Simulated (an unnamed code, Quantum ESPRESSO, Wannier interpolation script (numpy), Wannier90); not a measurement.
# NbRu in the unnamed code and in Quantum ESPRESSO with Wannier90, part 2 of 2

The same cell of NbRu goes through two programs. Which numbers are robust?

unnamed code, and Quantum ESPRESSO with Wannier90; PBE, plane waves, spinors with spin–orbit coupling; Wannier interpolation.

So far. Step 4 (Interpolation on dense meshes): On the meshes from coarse to fine the spin Hall component z:xy at 300 K reads 91, 158 and 128 (hbar/e) S/cm. The last step changes it by about 24 %, so the sum is not converged. Step 5 (SCF on spinors, Quantum ESPRESSO): The run, held to time reversal, converged; its Fermi energy lies at 20.17 eV on this program's zero.

**9. Berry-phase sums**

Level of this step: Wannier interpolation of PBE plane-wave DFT on spinors with spin-orbit coupling, PseudoDojo norm-conserving fully relativistic potentials; rigid bands, intrinsic parts (Wannier interpolation script (numpy)).

The same sums are made on Wannier90's model.

A script takes Wannier90's subspace and gauge as they are, with no iterations of its own, and reads the exact spin matrices. Pairs of states closer than 0.02 eV are damped in the spin and orbital sums (the key broadening serves the optics alone). Meshes are rounded to multiples of the Wannier mesh, and the results are averaged over the point group, which imposes its zeros and equalities. The key l_leaves_out drops the listed p shells from the orbital operator. 

Contents of berry.in:

```
seed = w
model = wannier90
reduce_mesh = true
fermi_energy = 20.16998
temperature = 300
threads = 4
electrons = 13
meshes = 20 20 12  40 40 24  60 60 36
outer_window = 12.98 61.29
frozen_window = 12.98 23.17
l_leaves_out = 2 5  # p shells of the metals
broadening = 0.1
```

Command:

```sh
$ python berry.py berry.in
```

The program printed:

```text
Wannier interpolation of Berry-phase quantities

 bands 74, functions 36, k-points 75 (5 5 3), neighbours 12
 states in the outer window: 68 to 72; frozen: 16 to 24
 subspace: Omega_I = 31.4720 A^2 [...]; least singular value of the projections 4.96e-02; [...]; share on the trial orbitals 0.9708
 total spread 37.4154 A^2
   n      centre (A)                     spread (A^2)
   1    0.0002   -0.8911   -0.0001     1.1701
   2    0.0000   -0.8910   -0.0001     1.1651
   3    0.6989   -0.0001    0.5426     1.1071
   4   -0.6985    0.0001   -0.5432     1.1096
   5    0.6991   -0.0001   -0.5427     1.1093
   6   -0.6995    0.0002    0.5428     1.1040
[...]
sums are averaged over 8 operations of the point group (4 with time reversal)
 Fermi level of the model for 13 electrons at 300 K: 20.1835 eV (+13 meV from the typed one)
 model ready after 6 s

 anomalous Hall conductivity at the Fermi level (S/cm)
   mesh            T = 0: yz          zx          xy    |  T: yz          zx          xy       seconds   points summed
   20   20   12          0.0         0.0         0.0  |         0.0         0.0         0.0       3.1      4800
   40   40   24          0.0         0.0         0.0  |         0.0         0.0         0.0       7.2     11250
   60   60   36          0.0         0.0         0.0  |         0.0         0.0         0.0      22.4     35700
 mesh 20 20 12: spin Hall z:xy x:yz y:zx      84.2     226.9     -59.6; orbital    3150.3    4508.2    2895.6; Nernst   0.000   0.000   0.000
 mesh 40 40 24: spin Hall z:xy x:yz y:zx     140.2     423.2     -56.2; orbital    2983.3    4532.1    2700.8; Nernst   0.000   0.000   0.000
 mesh 60 60 36: spin Hall z:xy x:yz y:zx     117.6     382.4     -24.7; orbital    2963.7    4519.6    2688.0; Nernst   0.000   0.000   0.000
 largest part removed by the averaging on the shifted mesh 20 20 12 (noise of model and mesh): ahc 16, shc 43, ohc 338

 at the Fermi level, T = 300 K: states below 13.000, density of states 2.658 /eV a cell
[...]
plasma energies xx yy zz (eV):    6.638    6.794    7.172
[...]
spin Hall conductivity ((hbar/e) S/cm); rows current, columns field
   x         0.0       -2.9        0.0
           -14.5        0.0      382.4
             0.0     -390.9        0.0
   y       -13.6        0.0       27.5
             0.0        8.0        0.0
           -24.7        0.0       -5.7
   z         0.0      117.6        0.0
          -138.7        0.0        9.9
             0.0      -15.8        0.0
 orbital (atom-centred) Hall conductivity ((hbar/e) S/cm); rows current, columns field
   x         0.0      -24.7        0.0
           -11.7        0.0     4519.6
             0.0    -4668.4        0.0
   y       -10.0        0.0    -1561.9
             0.0       -9.2        0.0
          2688.0        0.0      -17.6
   z         0.0     2963.7        0.0
         -3035.9        0.0        2.5
             0.0      -21.1        0.0
[...]
done after 39 s
```

Elapsed: 39 s, on 4 threads of Arm Neoverse V2, shared host; peak memory 0.46 GiB; 2.5 min of CPU time.

The model follows the run's bands within 1.5 eV of the Fermi energy to 19 meV r.m.s. and 66 meV at worst, inside the 50 and 400 meV that were set as limits.

On the meshes from coarse to fine the spin Hall component z:xy at 300 K reads 84, 140 and 118 (hbar/e) S/cm. The last step changes it by about 19 %, so the sum is not converged.

**10. The two chains compared**

Potentials: norm-conserving in the unnamed code, norm-conserving in Quantum ESPRESSO (the same PseudoDojo files). Cutoffs 910 and 966 eV, self-consistent meshes 8×8×5 and 10×10×6, smearing 0.05 and 0.05 eV.

| quantity | unnamed code | Quantum ESPRESSO |
| --- | --- | --- |
| spin Hall conductivity ((hbar/e) S/cm) | 128 | 118 |
| miss along the path near the Fermi energy, r.m.s. (eV) | 0.02616 | 0.0187 |

The runs together, line x:yz. Spin Hall conductivity, x:yz against shift of the Fermi energy, zero at the neutral filling; values in (hbar/e) S/cm:

| shift of the Fermi energy (eV) | unnamed code | Quantum ESPRESSO |
| --- | --- | --- |
| -1.4 | -423 | -451 |
| -1.2 | -268 | -274 |
| -1.0 | -218 | -212 |
| -0.8 | -125 | -146 |
| -0.6 | -121 | -153 |
| -0.4 | -17.1 | -34.2 |
| -0.2 | 111 | 163 |
| 0.0 | 397 | 382 |
| 0.2 | 232 | 233 |
| 0.4 | 125 | 118 |
| 0.6 | 105 | 95.7 |
| 0.8 | 220 | 227 |
| 1.0 | 76.8 | 99.4 |
| 1.2 | 46.7 | 56.4 |
| 1.4 | 31.0 | 31.9 |

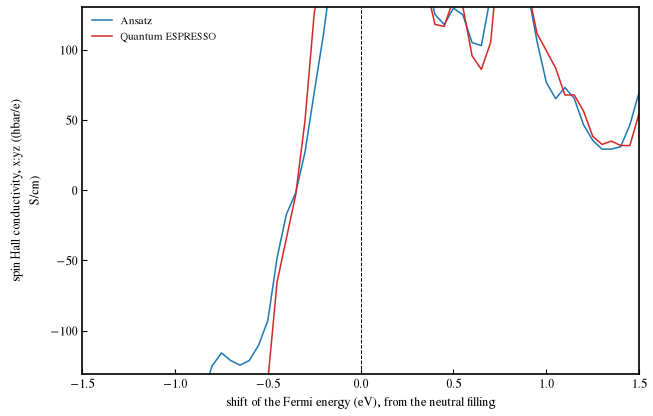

Spin Hall conductivity, x:yz against shift of the Fermi energy. Below 1 eV the curve runs off the scale.

**11. Summary of results**

| Item | Value |
| --- | --- |
| spin Hall conductivity, the unnamed code | 128 (hbar/e) S/cm |
| spin Hall conductivity, Quantum ESPRESSO | 118 (hbar/e) S/cm |

**Reading.** The spin Hall conductivities, 128 and 118, differ by 7.8 % of the larger, which lies inside the last mesh step of the sums (30), so no difference between the programs is shown. In doubt for the unnamed code: the spin Hall value (not converged in the mesh). In doubt for Quantum ESPRESSO: the spin Hall value (not converged in the mesh). Over the scan the two curves (x:yz) lie furthest apart at a shift of -1.50 eV (-612 against -541), which is 12 % of the larger curve's peak. Both models are summed by one script on like meshes, so this tests the states and the Wannier functions, not the sum. The spin operators differ too: projected for the unnamed code, exact for Quantum ESPRESSO. postw90, at 0 K, on coarse meshes and at the typed Fermi energy, gives a spin Hall component z:xy of 138 on 20×20×12; sums at 0 K on such meshes scatter, so these are rough checks. The orbital Hall values in the logs, 3885 and 2964, rest on different operators (the key l_leaves_out is set in one alone) and can't be compared. Only the intrinsic part is computed; wherever there are carriers, scattering adds side-jump and skew parts of either sign. The cell comes from a database of computed structures and need not be a phase that has been made.

[Logs and program files are shortened in this print: banners, set-up blocks, solver, clock and traceback lines can be left out without a mark of their own.]

[Logs are printed without paths, hosts, clocks, repeated set-up lines and the standing remarks that a program may print on its own settings, such as how far it seeks lower states.]

[Hosts, paths, dates, database ids (printed as entryN), source tags and the programs' standing remarks are cut or masked in the printed files.]

[Where a cell is said to come from a database of computed structures, the database is the Materials Project.]

[Lattice constants of own cells that a recipe calls measured were typed without a cited source.]

[This study's Quantum ESPRESSO runs used version 7.5.]
